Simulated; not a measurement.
# Se on the S site in ZnS: how the atoms around it move

Se on the S site in ZnS, a crystal with space group F4̄3m: neutral, in a supercell of 54 atoms. The atoms were relaxed with r²SCAN.

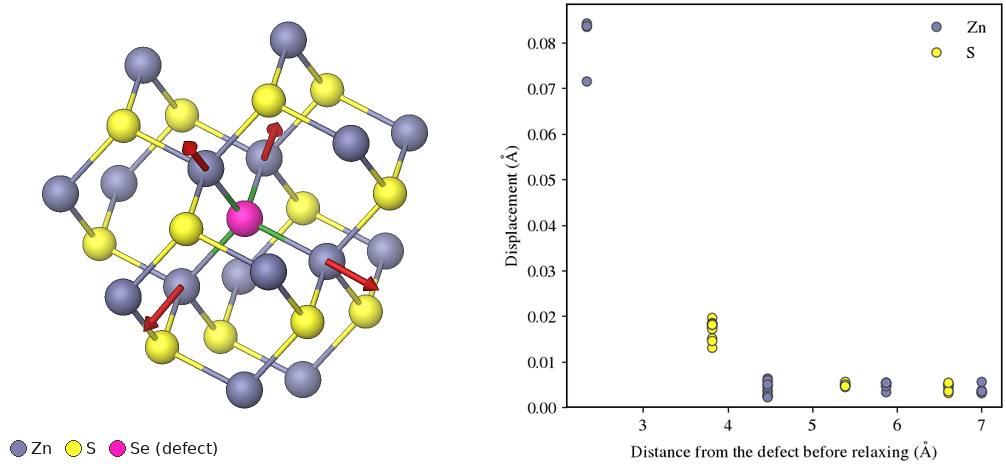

Left: the surroundings of the defect before relaxing, with arrows 18 times as long as the displacements. Right: how far each other atom moves.

The nearest neighbours of the Se atom are four Zn. Their distance from it grows from 2.33 to 2.41 Å on average. The largest displacement of another atom is 0.08 Å; beyond 5.7 Å, half the shortest distance between a defect and its periodic image, no atom moves by more than 0.01 Å.

Run time: 3.5 min on 4 threads of Arm Neoverse V1, shared host (relaxation of atoms, r2SCAN, Zn27SeS26, 54 atoms, k-mesh 1×1×1, cutoff 500 eV).
